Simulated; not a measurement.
# NaBe6Hg: what a guessed cell relaxes into, part 2 of 3

Aim: relax a trial structure of NaBe6Hg and see where it ends.

DFT PBE, scalar-relativistic, plane waves, PAW. The steps go on from the part before.

## Step 3: Rough relaxation on the coarse mesh

input.yaml reads:

```yaml
crystal:
  lattice:
    - [0.0, 3.82948919, 3.82948919]
    - [3.82948919, 0.0, 3.82948919]
    - [3.82948919, 3.82948919, 0.0]
  atoms:
    - { symbol: Na, position: [0.0, 0.0, 0.0] }
    - { symbol: Be, position: [0.73394054, 0.73394054, 0.26605946] }
    - { symbol: Be, position: [0.73394054, 0.26605946, 0.73394054] }
    - { symbol: Be, position: [0.26605946, 0.26605946, 0.73394054] }
    - { symbol: Be, position: [0.26605946, 0.73394054, 0.73394054] }
    - { symbol: Be, position: [0.73394054, 0.26605946, 0.26605946] }
    - { symbol: Be, position: [0.26605946, 0.73394054, 0.26605946] }
    - { symbol: Hg, position: [0.5, 0.5, 0.5] }
basis:
  ecutwfc: 420
kpoints:
  mp_grid: { grid: [4, 4, 4] }
hamiltonian:
  xc: pbe
scf:
  occupations: { method: gaussian, width: 0.1 }
  lower_state_search: "off"
output:
  forces: true
  stress: true
  eigenvalues: true
relax:
  adjacent_minimum: "off"
  f_tol: 0.04
  max_steps: 70
  cell: { stress_tol: 0.4 }
```

Started as:

```bash
dft run input.yaml --threads 1 --pin off --max-ram 2048MiB --backend cpu --events-out ev --progress --plain --runs-dir out
```

The program printed:

```text
Warning: RAYON_NUM_THREADS=1 ignored (pool sized by the plan → 1); use --threads N
Engine: dft, x86_64-unknown-linux-gnu
Pseudopotentials: kind: paw
Pseudopotential: Na, paw, valence charge 9, recommended cutoff 420 eV (normal), Na.paw
Pseudopotential: Be, paw, valence charge 2, recommended cutoff 420 eV (normal), Be.paw
Pseudopotential: Hg, paw, valence charge 20, recommended cutoff 420 eV (normal), Hg.paw
Functional definition: PBE
  parameter kappa = 0.804
  parameter beta = 0.06672455060314922
  exchange = pbe_x(kappa = kappa, mu = beta*pi^2/3)
  correlation = pbe_c(beta = beta)
Crystal: 8 atoms, lattice volume = 112.319 Å³
Basis set: ecut = 420 eV, 2133 PW (Γ), exchange–correlation on 80×80×80 points (8 copies of the dense FFT grid, shifted against one another)
Bands: 29, of which v1, the nominal top of the filled ones, is band 21 counted from 1 (20 counted from 0)
Symmetry: 48 space group operations
Space group: Fm-3m (ITA 225), of the structure as read, at distance tolerance 4.8e-5 Å
k-points: 8 of 64
Non-local potential: Na, projectors of the file, l = 0: 3, l = 1: 2, l = 2: 1
Non-local potential: Be, projectors of the file, l = 0: 2, l = 1: 2, l = 2: 1
Non-local potential: Hg, projectors of the file, l = 0: 3, l = 1: 2, l = 2: 2, l = 3: 1
PAW form: soft (Blöchl's): semilocal exchange-correlation on the pseudo side does not see the compensation charge
PAW one-centre angular grid: Na, 110 points (default); XC on 64 Gauss nodes
PAW one-centre angular grid: Be, 110 points (default); XC on 64 Gauss nodes
PAW one-centre angular grid: Hg, 590 points (default); XC on 64 Gauss nodes
Initial density: superposition of atomic densities (neutral atoms: chi_scale 0, normalization atom), corrected by the library's trained network
Initial wavefunctions: pseudopotential atomic-orbital guess
Functional: x = pbe(κ = 0.804, μ = 0.2195149727645171), c = pbe(β = 0.06672455060314922)
SCF iter   1: F=—  HF=-15829.398886 eV  |F-HF|=—  |Δ(HF+E_count)|=         —  Δρ=2.42e-2  dr2=1.17e0  ethr=1.77e-3  ⟨swp⟩=8.1  Hψ=1291  notcnv=0
preconditioner: auto → LDOS  [insulator: Δε(μ)=0.120 eV  Ē_g=9.893 eV  σ=0.100 eV  W_gap=0.60  n_scr=14 (ndim 8)  ℏωp=17.5 eV  f_vac=0.018  D(μ)=4.43/eV (n_scr^D=26)  ε∞_Penn≈4.1  β→1.0]
SCF iter   2: F=—  HF=-15829.064934 eV  |F-HF|=—  |Δ(HF+E_count)|=   3.34e-1  Δρ=7.91e-3  dr2=8.09e-2  ethr=1.77e-3  ⟨swp⟩=2.1  Hψ=455  notcnv=0  defer=21
SCF iter   3: F=—  HF=-15829.062010 eV  |F-HF|=—  |Δ(HF+E_count)|=   2.92e-3  Δρ=3.96e-3  dr2=1.24e-2  ethr=1.97e-4  ⟨swp⟩=2.0  Hψ=381  notcnv=0  defer=21
SCF iter   4: F=—  HF=-15829.055592 eV  |F-HF|=—  |Δ(HF+E_count)|=   6.42e-3  Δρ=9.05e-4  dr2=7.25e-4  ethr=3.03e-5  ⟨swp⟩=2.0  Hψ=338  notcnv=0  defer=21
SCF iter   5: F=—  HF=-15829.055844 eV  |F-HF|=—  |Δ(HF+E_count)|=   2.53e-4  Δρ=2.58e-4  dr2=1.18e-4  ethr=1.77e-6  ⟨swp⟩=2.0  Hψ=343  notcnv=0  defer=21
SCF iter   6: F=—  HF=-15829.055855 eV  |F-HF|=—  |Δ(HF+E_count)|=   1.02e-5  Δρ=5.88e-5  dr2=4.54e-6  ethr=2.87e-7  ⟨swp⟩=2.9  Hψ=356  notcnv=0  defer=21
SCF iter   7: F=—  HF=-15829.055885 eV  |F-HF|=—  |Δ(HF+E_count)|=   3.01e-5  Δρ=1.70e-5  dr2=2.15e-7  ethr=1.11e-8  ⟨swp⟩=2.0  Hψ=346  notcnv=0  defer=21
SCF iter   8: F=-15829.055885 eV  HF=-15829.055885 eV  |F-HF|=1.28e-8  |Δ(HF+E_count)|=   2.98e-8  Δρ=3.93e-6  dr2=1.56e-8  ethr=2.44e-10  ⟨swp⟩=9.8  Hψ=1005  notcnv=0
SCF 1 converged in 8 iterations: F = -15829.055885 eV  dr2 = 1.56e-8
relax step   1: F+E_penalty+E_count = -15829.05588480 eV  Δ(F+E_penalty+E_count) = +0.000e0 eV  max|allowed force component| = 8.166e0 eV/Å  Δτ_max = 0.0000 Å  P = +62.892 GPa  Ω = 112.319 Å³  (8 SCF iters, dr2 threshold 1.00e-7 eV, accepted)
Crystal: 8 atoms, lattice volume = 129.745 Å³
Basis set: ecut = 420 eV, 2637 PW (Γ), exchange–correlation on 80×80×80 points (8 copies of the dense FFT grid, shifted against one another)
Initial density: handed on by an earlier stage of this run
Initial wavefunctions: those handed on with the density
iter 1 solved again at ethr=3.24e-4 eV; its pass at ethr=3.10e-3 eV (dr2=1.33e-1 eV) is discarded
SCF iter   1: F=—  HF=-15836.365935 eV  |F-HF|=—  |Δ(HF+E_count)|=         —  Δρ=1.05e-2  dr2=1.35e-1  ethr=3.24e-4  ⟨swp⟩=1.0  Hψ=1365  notcnv=0
preconditioner: auto → LDOS  [insulator: Δε(μ)=0.242 eV  Ē_g=9.428 eV  σ=0.100 eV  W_gap=0.57  n_scr=26 (ndim 8)  ℏωp=16.3 eV  f_vac=0.024  D(μ)=5.78/eV (n_scr^D=58)  ε∞_Penn≈4.0  β→1.0]
SCF iter   2: F=—  HF=-15836.339609 eV  |F-HF|=—  |Δ(HF+E_count)|=   2.63e-2  Δρ=3.53e-3  dr2=1.18e-2  ethr=3.24e-4  ⟨swp⟩=2.0  Hψ=398  notcnv=0
SCF iter   3: F=—  HF=-15836.339859 eV  |F-HF|=—  |Δ(HF+E_count)|=   2.49e-4  Δρ=1.93e-3  dr2=4.08e-3  ethr=2.87e-5  ⟨swp⟩=2.0  Hψ=390  notcnv=0
SCF iter   4: F=—  HF=-15836.338736 eV  |F-HF|=—  |Δ(HF+E_count)|=   1.12e-3  Δρ=3.43e-4  dr2=1.63e-4  ethr=9.95e-6  ⟨swp⟩=2.4  Hψ=362  notcnv=0
SCF iter   5: F=—  HF=-15836.338848 eV  |F-HF|=—  |Δ(HF+E_count)|=   1.12e-4  Δρ=9.05e-5  dr2=6.63e-6  ethr=3.97e-7  ⟨swp⟩=2.0  Hψ=368  notcnv=0
SCF iter   6: F=—  HF=-15836.338849 eV  |F-HF|=—  |Δ(HF+E_count)|=   1.21e-6  Δρ=2.43e-5  dr2=8.61e-7  ethr=1.95e-9  ⟨swp⟩=7.5  Hψ=1089  notcnv=0
SCF iter   7: F=-15836.338850 eV  HF=-15836.338850 eV  |F-HF|=3.54e-8  |Δ(HF+E_count)|=   9.94e-7  Δρ=7.49e-6  dr2=1.22e-7  ethr=1.95e-9  ⟨swp⟩=5.0  Hψ=867  notcnv=0
SCF 2 converged in 7 iterations: F = -15836.338850 eV  dr2 = 1.22e-7
relax step   2: F+E_penalty+E_count = -15836.33885033 eV  Δ(F+E_penalty+E_count) = -7.283e0 eV  max|allowed force component| = 2.745e0 eV/Å  Δτ_max = 0.0744 Å  P = +30.904 GPa  Ω = 129.745 Å³  energy of the carried Pulay correction = -4.222e-3 eV  (7 SCF iters, dr2 threshold 8.00e-7 eV, accepted)
Crystal: 8 atoms, lattice volume = 148.529 Å³
Basis set: ecut = 420 eV, 2891 PW (Γ), exchange–correlation on 80×80×80 points (8 copies of the dense FFT grid, shifted against one another)
iter 1 solved again at ethr=7.39e-4 eV; its pass at ethr=3.10e-3 eV (dr2=3.03e-1 eV) is discarded
SCF iter   1: F=—  HF=-15839.322911 eV  |F-HF|=—  |Δ(HF+E_count)|=         —  Δρ=1.05e-2  dr2=3.07e-1  ethr=7.39e-4  ⟨swp⟩=1.0  Hψ=1299  notcnv=0
preconditioner: auto → LDOS  [insulator: Δε(μ)=0.182 eV  Ē_g=8.765 eV  σ=0.100 eV  W_gap=0.51  n_scr=26 (ndim 8)  ℏωp=15.2 eV  f_vac=0.035  D(μ)=5.85/eV (n_scr^D=58)  ε∞_Penn≈4.0  β→1.0]
SCF iter   2: F=—  HF=-15839.242735 eV  |F-HF|=—  |Δ(HF+E_count)|=   8.02e-2  Δρ=5.47e-3  dr2=3.75e-2  ethr=7.39e-4  ⟨swp⟩=2.0  Hψ=400  notcnv=0
SCF iter   3: F=—  HF=-15839.242446 eV  |F-HF|=—  |Δ(HF+E_count)|=   2.90e-4  Δρ=3.35e-3  dr2=1.89e-2  ethr=9.15e-5  ⟨swp⟩=2.0  Hψ=388  notcnv=0  defer=3
SCF iter   4: F=—  HF=-15839.237588 eV  |F-HF|=—  |Δ(HF+E_count)|=   4.86e-3  Δρ=4.67e-4  dr2=3.39e-4  ethr=4.61e-5  ⟨swp⟩=3.0  Hψ=438  notcnv=0  defer=3
SCF iter   5: F=—  HF=-15839.237830 eV  |F-HF|=—  |Δ(HF+E_count)|=   2.43e-4  Δρ=8.95e-5  dr2=1.51e-5  ethr=8.26e-7  ⟨swp⟩=2.0  Hψ=279  notcnv=0  defer=3
SCF iter   6: F=—  HF=-15839.237834 eV  |F-HF|=—  |Δ(HF+E_count)|=   3.97e-6  Δρ=3.97e-5  dr2=1.41e-6  ethr=3.69e-8  ⟨swp⟩=2.0  Hψ=361  notcnv=0  defer=3
SCF iter   7: F=-15839.237834 eV  HF=-15839.237835 eV  |F-HF|=1.09e-7  |Δ(HF+E_count)|=   4.83e-8  Δρ=1.26e-5  dr2=2.15e-7  ethr=1.95e-9  ⟨swp⟩=6.9  Hψ=1012  notcnv=0
SCF 3 converged in 7 iterations: F = -15839.237834 eV  dr2 = 2.15e-7
relax step   3: F+E_penalty+E_count = -15839.23783440 eV  Δ(F+E_penalty+E_count) = -2.899e0 eV  max|allowed force component| = 8.404e-1 eV/Å  Δτ_max = 0.0255 Å  P = +15.290 GPa  Ω = 148.529 Å³  energy of the carried Pulay correction = -8.146e-3 eV  (7 SCF iters, dr2 threshold 8.00e-7 eV, accepted)
[... from here on, the SCF cycles and remarks between the steps are left out ...]
relax step   4: F+E_penalty+E_count = -15840.56095348 eV  Δ(F+E_penalty+E_count) = -1.323e0 eV  max|allowed force component| = 2.201e-1 eV/Å  Δτ_max = 0.0047 Å  P = +6.155 GPa  Ω = 169.271 Å³  energy of the carried Pulay correction = -1.188e-2 eV  (7 SCF iters, dr2 threshold 8.00e-7 eV, accepted)
relax step   5: F+E_penalty+E_count = -15840.93506561 eV  Δ(F+E_penalty+E_count) = -3.741e-1 eV  max|allowed force component| = 3.401e-2 eV/Å  Δτ_max = 0.0148 Å  P = +0.777 GPa  Ω = 187.945 Å³  energy of the carried Pulay correction = -1.482e-2 eV  (8 SCF iters, dr2 threshold 8.00e-7 eV, accepted)
relax step   6: F+E_penalty+E_count = -15840.94179431 eV  Δ(F+E_penalty+E_count) = -6.729e-3 eV  max|allowed force component| = 5.767e-3 eV/Å  Δτ_max = 0.0020 Å  P = +0.020 GPa  Ω = 190.955 Å³  energy of the carried Pulay correction = -1.526e-2 eV  (6 SCF iters, dr2 threshold 8.00e-7 eV, accepted)
relax step   7: F+E_penalty+E_count = -15841.25501040 eV  Δ(F+E_penalty+E_count) = -3.132e-1 eV  max|allowed force component| = 1.256e-2 eV/Å  Δτ_max = 0.0000 Å  P = +2.297 GPa  Ω = 190.955 Å³  stress off target by 2.30e0 GPa  SCF on the basis re-selected at this cell (its energy is not comparable with the rows above)  (8 SCF iters)
relax step   8: F+E_penalty+E_count = -15841.35441922 eV  Δ(F+E_penalty+E_count) = -9.941e-2 eV  max|allowed force component| = 3.918e-2 eV/Å  Δτ_max = 0.0114 Å  P = +0.930 GPa  Ω = 200.927 Å³  energy of the carried Pulay correction = -1.295e-3 eV  (7 SCF iters, dr2 threshold 8.00e-7 eV, accepted)
relax step   9: F+E_penalty+E_count = -15841.37888734 eV  Δ(F+E_penalty+E_count) = -2.447e-2 eV  max|allowed force component| = 8.583e-2 eV/Å  Δτ_max = 0.0259 Å  P = +0.025 GPa  Ω = 212.230 Å³  energy of the carried Pulay correction = -3.525e-3 eV  (7 SCF iters, dr2 threshold 8.00e-7 eV, accepted)
relax step  10: F+E_penalty+E_count = -15841.38195527 eV  Δ(F+E_penalty+E_count) = -3.068e-3 eV  max|allowed force component| = 1.932e-2 eV/Å  Δτ_max = 0.0109 Å  P = -0.029 GPa  Ω = 210.790 Å³  energy of the carried Pulay correction = -3.187e-3 eV  (6 SCF iters, dr2 threshold 4.60e-7 eV, accepted)
iter 1 solved again at ethr=2.42e-7 eV; its pass at ethr=3.10e-3 eV (dr2=9.94e-5 eV) is discarded
SCF iter   1: F=—  HF=-15841.376173 eV  |F-HF|=—  |Δ(HF+E_count)|=         —  Δρ=2.94e-4  dr2=1.15e-5  ethr=2.42e-7  ⟨swp⟩=3.5  Hψ=1915  notcnv=0
preconditioner: auto → LDOS  [metal: Δε(μ)=0.044 eV  Ē_g=7.127 eV  σ=0.100 eV  W_gap=0.24  n_scr=26 (ndim 8)  ℏωp=12.8 eV  f_vac=0.061  D(μ)=7.07/eV (n_scr^D=58)  β→1.0]
SCF iter   2: F=—  HF=-15841.384463 eV  |F-HF|=—  |Δ(HF+E_count)|=   8.29e-3  Δρ=2.95e-5  dr2=2.43e-6  ethr=2.80e-8  ⟨swp⟩=2.5  Hψ=402  notcnv=0
SCF iter   3: F=—  HF=-15841.384408 eV  |F-HF|=—  |Δ(HF+E_count)|=   5.47e-5  Δρ=1.59e-5  dr2=8.84e-7  ethr=5.93e-9  ⟨swp⟩=2.0  Hψ=379  notcnv=0
SCF iter   4: F=—  HF=-15841.384412 eV  |F-HF|=—  |Δ(HF+E_count)|=   4.11e-6  Δρ=8.38e-6  dr2=2.77e-7  ethr=2.16e-9  ⟨swp⟩=2.1  Hψ=336  notcnv=0
SCF iter   5: F=-15841.384413 eV  HF=-15841.384413 eV  |F-HF|=2.41e-9  |Δ(HF+E_count)|=   1.33e-6  Δρ=1.56e-6  dr2=3.92e-9  ethr=1.25e-11  ⟨swp⟩=4.2  Hψ=1002  notcnv=0
SCF 11 converged in 5 iterations: F = -15841.384413 eV  dr2 = 3.92e-9
relax step  11: F+E_penalty+E_count = -15841.38441336 eV  Δ(F+E_penalty+E_count) = -2.458e-3 eV  max|allowed force component| = 1.990e-2 eV/Å  Δτ_max = 0.0000 Å  P = -0.042 GPa  Ω = 210.790 Å³  stress off target by 4.21e-2 GPa  SCF on the basis re-selected at this cell (its energy is not comparable with the rows above)  (5 SCF iters)
basis re-selected at this cell: Δ(F+E_penalty+E_count) = -2.458e-3 eV, ΔP = -0.013 GPa vs the last step (what re-selecting the basis moved, of the pressure what is left beyond the Pulay correction that the steps carried, after the strain that the cell walked since its last selection, with what the two solves' SCF thresholds leave and, on support functions, any second-order correction that the steps lacked; it is no measure of the basis error at this ecutwfc). This SCF's stress stands 4.21e-2 GPa from its target on what of the cell is left free (relax.cell.stress_tol is 4.00e-1 GPa) and its largest allowed force component is 1.99e-2 eV/Å (relax.f_tol is 4.00e-2 eV/Å): within both
SCF converged after 5 iterations
Free energy (F): -15841.384413 eV
Harris-Foulkes:  -15841.384413 eV  (|F-HF|=2.41e-9)
Internal energy: -15841.349115 eV  (E = F + TS)
E sigma→0 (E₀):  -15841.366764 eV
Entropy (-TS):   -0.035299 eV (-4.412 meV/atom)
Fermi energy:    2.057869 eV
--- Per-component energies (eV) ---
  E_band       = -910.049387
  E_kinetic    = 809.054697
  E_local      = -6550.542954  (includes V_loc(G=0)·N_el)
  E_nonlocal   = 213.092707
  E_hartree    = 2757.164324
  E_xc         = -360.762578
  E_vxc        = -414.898606  (∫ρ·V_xc dr)
  E_paw        = -10559.322579  (= ΣΔE_a)
  E_vpaw       = -481.084880  (= ΣTr[D̂ρ^β])
  E_aug_tail   = 0.000872  (compensation charges beyond the density's cutoff)
  E_ewald      = -2150.033605
  E_smearing   = -0.035299  (= −TS)
  E_closure    = -0.000000  (closes the sum)
  Σ components = -15841.384413   (vs F -15841.384413, Δ=0.00e0)
--- Forces (eV/Å), atoms counted from 1 ---
  atom   1  Na     0.00000000     0.00000000    -0.00000000
  atom   2  Be     0.00000000    -0.00000000    -0.01990118
  atom   3  Be     0.00000000    -0.01990118    -0.00000000
  atom   4  Be    -0.00000000     0.00000000     0.01990118
  atom   5  Be    -0.01990118    -0.00000000     0.00000000
  atom   6  Be     0.01990118     0.00000000    -0.00000000
  atom   7  Be    -0.00000000     0.01990118     0.00000000
  atom   8  Hg     0.00000000    -0.00000000     0.00000000
  max |Σ_I F_I| component: 1.85e-17 eV/Å
--- Stress (GPa, compression-positive) ---
       -0.042117       0.000000      -0.000000
        0.000000      -0.042117       0.000000
       -0.000000       0.000000      -0.042117
  P = ⅓ Tr σ = -0.0421 GPa (-0.421 kbar)
--- Band table (eV; the first three rows and the last of 8) ---
  k-point 0: bands = ["-114.7292", "-63.0919", "-63.0919", "-63.0919", "-49.0759", "-21.0430", "-21.0430", "-21.0430", "-7.0424", "-7.0424", "-6.4033", "-6.4033", "-6.4033", "-5.6658", "-1.2172", "-0.4297", "-0.4297", "-0.4297", "1.7810", "1.7810", "1.7810", "2.2057", "2.2057", "2.2057", "2.8632", "2.8632", "6.0713", "6.0713", "6.0713"]
  k-point 1: bands = ["-114.7292", "-63.0919", "-63.0919", "-63.0919", "-49.0759", "-21.0430", "-21.0430", "-21.0430", "-7.0423", "-7.0423", "-6.4021", "-6.4005", "-6.4005", "-5.5982", "-1.7830", "-0.4914", "-0.4914", "0.0498", "1.2848", "1.2848", "1.2933", "2.6717", "2.6717", "2.8541", "3.7408", "3.7408", "5.3100", "5.3100", "5.9801"]
  k-point 2: bands = ["-114.7292", "-63.0919", "-63.0919", "-63.0919", "-49.0759", "-21.0430", "-21.0430", "-21.0430", "-7.0423", "-7.0423", "-6.4012", "-6.3977", "-6.3977", "-5.5237", "-2.1545", "-0.5442", "-0.5442", "0.5478", "0.7153", "1.0001", "1.0001", "3.6624", "3.6624", "4.0328", "4.0328", "4.0786", "4.4566", "4.6715", "4.6715"]
  k-point 7: bands = ["-114.7292", "-63.0919", "-63.0919", "-63.0919", "-49.0759", "-21.0430", "-21.0430", "-21.0430", "-7.0439", "-7.0410", "-6.3993", "-6.3993", "-6.3928", "-5.4832", "-1.6371", "-1.3232", "-1.3232", "0.0839", "0.9565", "2.4310", "2.4310", "2.8699", "2.8699", "3.4097", "4.2340", "4.8091", "4.9479", "5.3875", "5.3875"]
--- Relaxed structure (9 steps of the walk, 9 accepted, 2 SCFs on fresh bases) ---
  F+E_penalty+E_count = -15841.38441336 eV   max|allowed force component| = 1.990e-2 eV/Å   (the final SCF, on the basis selected at the relaxed cell)
  cell:  # Å, volume = 210.7898 Å³
    - [2.7897161502295907e-33, 4.723600990772649, 4.723600990772649]
    - [4.723600990772649, 5.7322935747882835e-33, 4.723600990772649]
    - [4.723600990772649, 4.723600990772649, -3.1782383055186244e-33]
  atoms:
    - { symbol: Na, position: [1.7199495470698593e-18, 2.901972486825729e-19, -5.874724790403172e-19] }
    - { symbol: Be, position: [0.7407257373184547, 0.7407257373184547, 0.2592742626815451] }
    - { symbol: Be, position: [0.7407257373184547, 0.2592742626815451, 0.7407257373184547] }
    - { symbol: Be, position: [0.2592742626815452, 0.2592742626815452, 0.7407257373184546] }
    - { symbol: Be, position: [0.2592742626815451, 0.7407257373184547, 0.7407257373184547] }
    - { symbol: Be, position: [0.7407257373184546, 0.2592742626815452, 0.2592742626815452] }
    - { symbol: Be, position: [0.2592742626815452, 0.7407257373184546, 0.2592742626815452] }
    - { symbol: Hg, position: [0.5, 0.5, 0.5] }
```

Wall time 34 s (1 thread of Intel Xeon Platinum 8259CL at 2.50GHz (Skylake/Cascade Lake), shared host); peak memory 0.51 GiB.

Relaxation path:

```csv
step,E - E(step 1) (eV/cell),largest force component (eV/Å),pressure (GPa),volume (Å³)
1,0.0000,8.1662,62.89,112.32
2,-7.2830,2.7449,30.90,129.75
3,-10.1819,0.8404,15.29,148.53
4,-11.5051,0.2201,6.15,169.27
5,-11.8792,0.0340,0.78,187.94
6,-11.8859,0.0058,0.02,190.96
7,-12.1991,0.0126,2.30,190.96
8,-12.2985,0.0392,0.93,200.93
9,-12.3230,0.0858,0.02,212.23
10,-12.3261,0.0193,-0.03,210.79
11,-12.3285,0.0199,-0.04,210.79
```

Step 1 is the start. Steps 7, 11 each repeat the geometry before them on a plane-wave basis chosen anew, so the energy can jump there without any move.

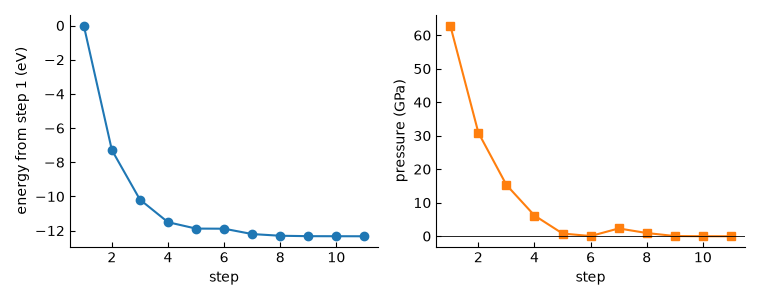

Energy and pressure along the relaxation.

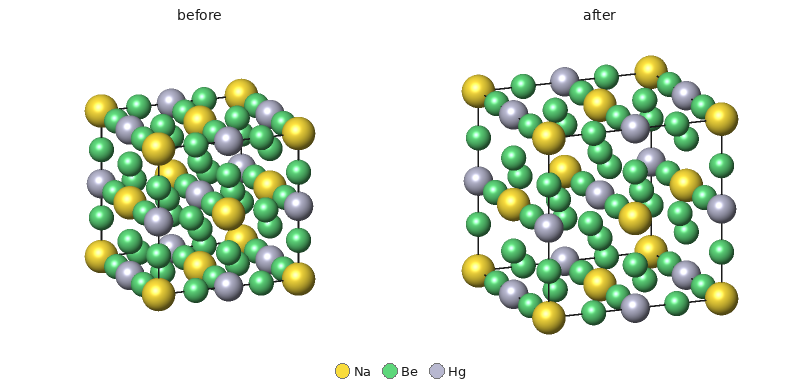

The structure before (left) and after (right) the relaxation, drawn at the same scale.

Lengths and angles in the start's conventional setting:

|  | before | after | change |
| --- | --- | --- | --- |
| a (Å) | 7.659 | 9.447 | +23.3 % |
| b (Å) | 7.659 | 9.447 | +23.3 % |
| c (Å) | 7.659 | 9.447 | +23.3 % |
| volume (Å³/atom) | 14.04 | 26.35 | +87.7 % |
| shortest distance (Å) | 1.792 | 2.274 | +26.9 % |
| space group (0.01 Å) | Fm-3m | Fm-3m | same |

The run keeps the 48 symmetry operations of the start, so it could not have lowered the symmetry.

(Continued in part 3 of 3.)
